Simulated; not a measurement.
# Neighbours in GaN, shell by shell

GaN (space group F4̄3m, No. 216), with a = 4.455 Å. The picture shows the structure after relaxing cell and atoms with LDA.

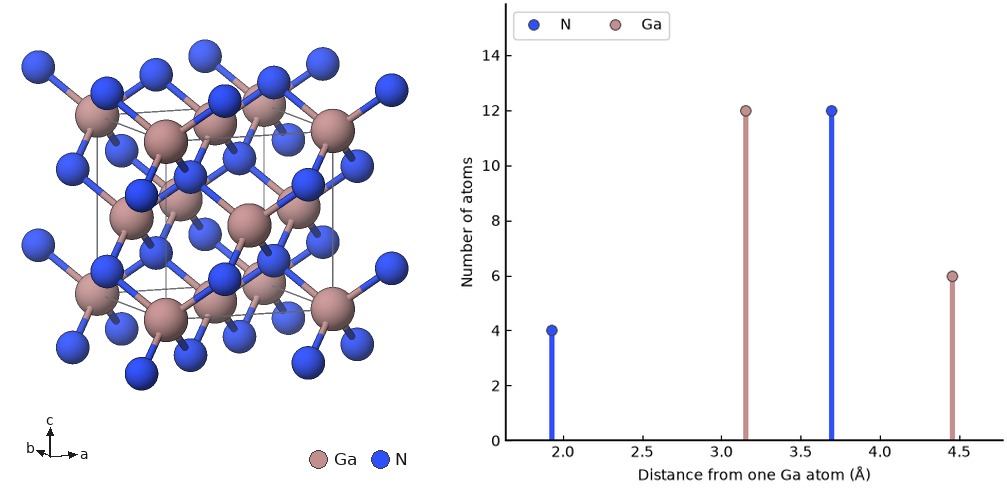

Counting outward from one Ga, the atoms come in shells: 4 N at 1.93 Å, 12 Ga at 3.15 Å, 12 N at 3.69 Å and 6 Ga at 4.46 Å. A pair distribution function has its peaks at these distances, each broadened by the atoms' motion. The nearest other Ga atoms lie 3.15 Å away, 1.63 times as far as the first shell.

| distance (Å) | element | atoms |
| --- | --- | --- |
| 1.929 | N | 4 |
| 3.150 | Ga | 12 |
| 3.694 | N | 12 |
| 4.455 | Ga | 6 |

The run (cell relaxation, LDA, GaN, 2 atoms, k-mesh 10×10×10, cutoff 420 eV) took 3.4 s on 4 threads of Intel Xeon Platinum 8581C at 2.30GHz (Emerald Rapids), shared host.
